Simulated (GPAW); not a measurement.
# Reflectivity of SnS₂

Berndtite-2T (SnS₂), space group P3̄m1 (No. 164), with a = 3.639 Å and c = 5.868 Å. The response was computed with PBE in GPAW, with local fields in the random-phase approximation (RPA), on a mesh of 18 × 18 × 12 k-points, with Lorentzian lines of 0.20 eV full width, widened afterwards by a Gaussian of 0.33 eV to dampen the ripples of the k-mesh. The curve follows from the dielectric function for the field across the optic axis.

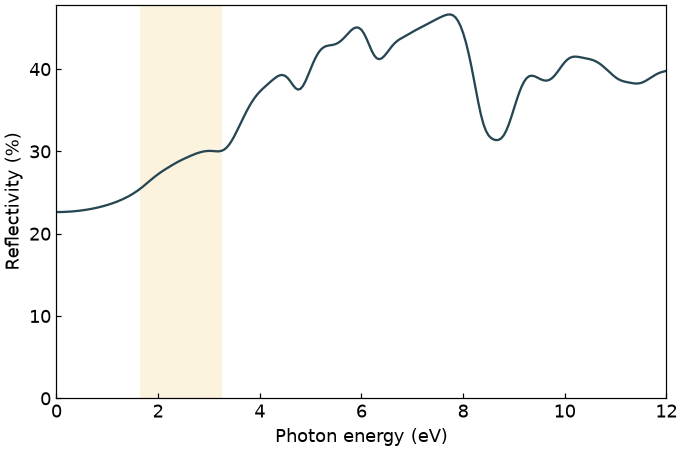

At normal incidence a surface in air reflects 23.5 % of light of 1.0 eV. Visible light is shaded.

Weak waves in the curves can still stem from the k-mesh. The attraction between electron and hole is left out; it would move strength to lower energies. The smallest gap of all, 1.40 eV on the mesh, is indirect; the weak absorption that sets in there needs phonons and is missing here. PBE as a rule gives too small gaps, so direct absorption probably starts at a higher energy in the real crystal. Spin–orbit coupling, sizeable for Sn, isn't included.

Measured cost of this study's runs, whether or not they are used above (GPAW, PBE, SnS2, 3 atoms, cutoff 450 eV), all on 1 thread of Arm Neoverse V1, shared host:

| run | k-mesh | local-field cutoff | wall time |
| --- | --- | --- | --- |
| SCF | 9×9×4 | – | 19 s |
| states at fixed density | 18×18×12 | – | 12 min |
| dielectric function | 18×18×12 | 60 eV | 97 s |

Each time is that of one step. Some steps read the files of earlier runs, which need not all be listed here.
